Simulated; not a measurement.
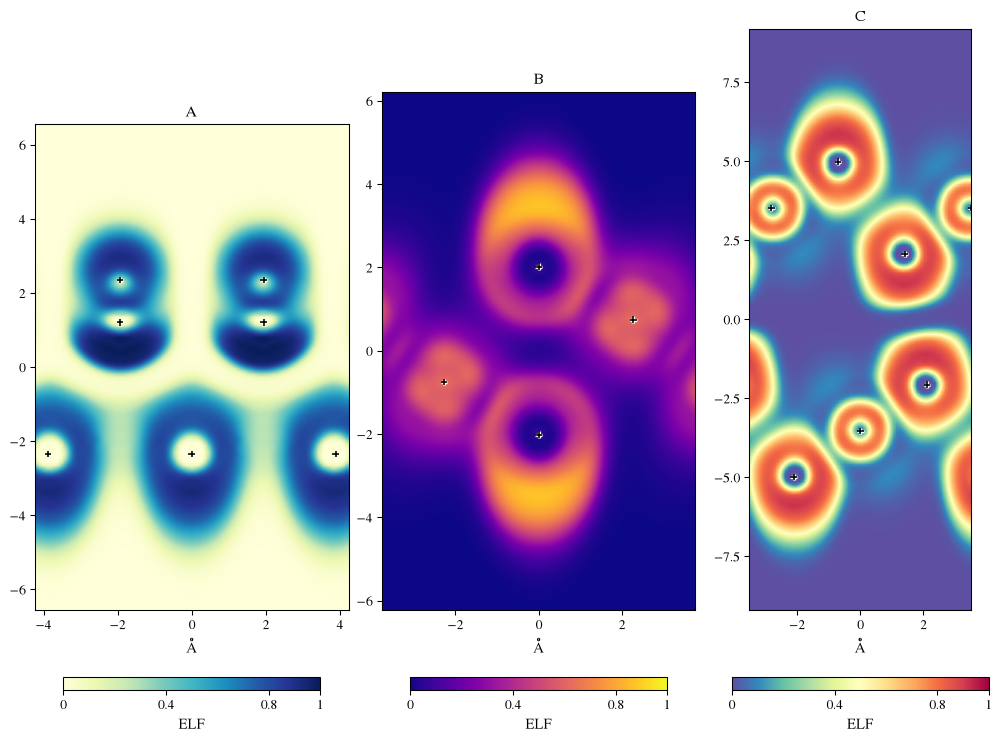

The ELF of 3 systems, each on a plane through atoms (crosses mark nuclei in the plane).

All numbers below come from DFT PBE+D3(BJ), scalar-relativistic, plane waves, PAW.

System 1: GaPCO (slab), the (100) plane of the calculation cell, a cut from vacuum to vacuum. A point of a scan over the structure, not its minimum; PAW files of the earlier set (soft_1).

```xyz
4
Lattice="3.8812 0.0000 0.0000 -1.9406 3.3612 0.0000 0.0000 0.0000 17.0468" Properties=species:S:1:pos:R:3 pbc="T T T"
Ga    0.0000    2.2408    4.3969
P     1.9406    1.1204    4.0000
C     0.9703    2.8010    7.5586
O     0.9703    2.8010    8.6954
```

System 2: ZrS$_{2}$ (slab), the (110) plane of the calculation cell, a cut from vacuum to vacuum. A point of a scan over the structure, not its minimum; PAW files of the earlier set (soft_1).

System 3: TePt (slab), the (110) plane of the calculation cell, a cut from vacuum to vacuum. PAW files of the earlier set (soft_1).

**Which map belongs to which system?**

Panel A is system 1, GaPCO: the plane holds P, C and O. C–O (1.14 Å): the ELF peaks at about 0.85 between the atoms (inside overlapping PAW spheres, so only a guide); a multiple bond. Panel B is system 3, TePt: the plane holds Te and Pt. Te–Pt (2.61 Å): the ELF is about 0.50 at the midpoint. Panel C is system 2, ZrS$_{2}$: the plane holds Zr and S. Zr–S (2.56 Å): the ELF peaks at about 0.85 in the valence shell of S, 0.8 Å from its nucleus, and is about 0.40 at the midpoint.

Wall-clock times: PBE+D3(BJ) single point (2 runs, 4 to 6 atoms), 6.2 to 8.5 s each on 1 to 4 threads; PBE+D3(BJ) relaxation (4 atoms), 44 s on one thread. They ran on various AMD EPYC, Arm Neoverse and Intel Xeon processors. Launch command of the longest: `dft run input.yaml --threads 1 --pin off --max-ram 3072MiB --backend cpu --events-out ev --progress --plain --runs-dir out`. Each time covers all that its run computed. The hosts were shared with other jobs. The program was a development build.
